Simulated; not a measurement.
# Bands of MoS₂ along high-symmetry lines, by element

MoS₂ in the trigonal space group R3m; a = 3.160 Å and c = 18.450 Å. Computed with PBEsol (a plane-wave cutoff of 420 eV and 10 × 10 × 10 k-points). The size of the dots shows how much of each state lies on each element, as shares of the weight projected on atoms.

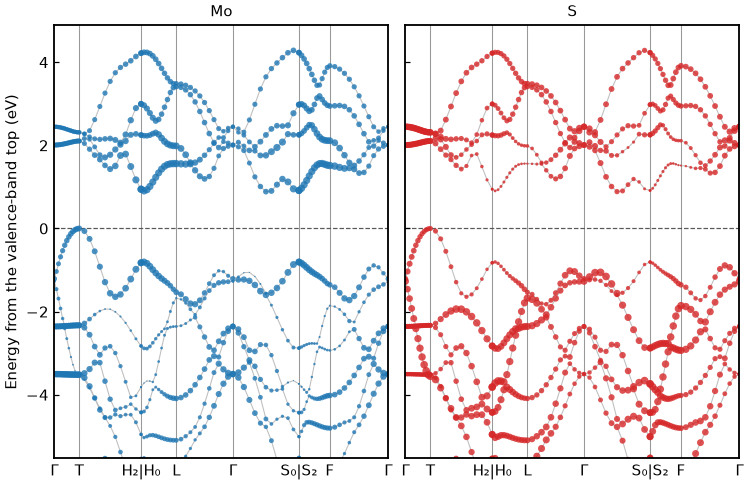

At the valence-band top, at T, 57 % of the weight lies on Mo and 43 % on S. At the conduction-band bottom, between S₀ and Γ (about 50 % of the way from S₀), 54 % of the weight lies on Mo and 46 % on S. Along this path the valence-band top lies at T and the conduction-band bottom between S₀ and Γ (about 50 % of the way from S₀). The gap between them is 0.89 eV and indirect; the smallest vertical gap is 1.71 eV, between H₀ and L (about 8 % of the way from H₀). Gaps from PBEsol tend to fall short of measured ones, often by a third or more. The run leaves out spin–orbit coupling, which splits some of these bands by up to a few tenths of an eV.

Cost of the run (SCF, bands and DOS, PBEsol, MoS2, 3 atoms, k-mesh 10×10×10, cutoff 420 eV, dense mesh 18×18×18): 37 s of wall time on 2 threads of Arm Neoverse V1, shared host.
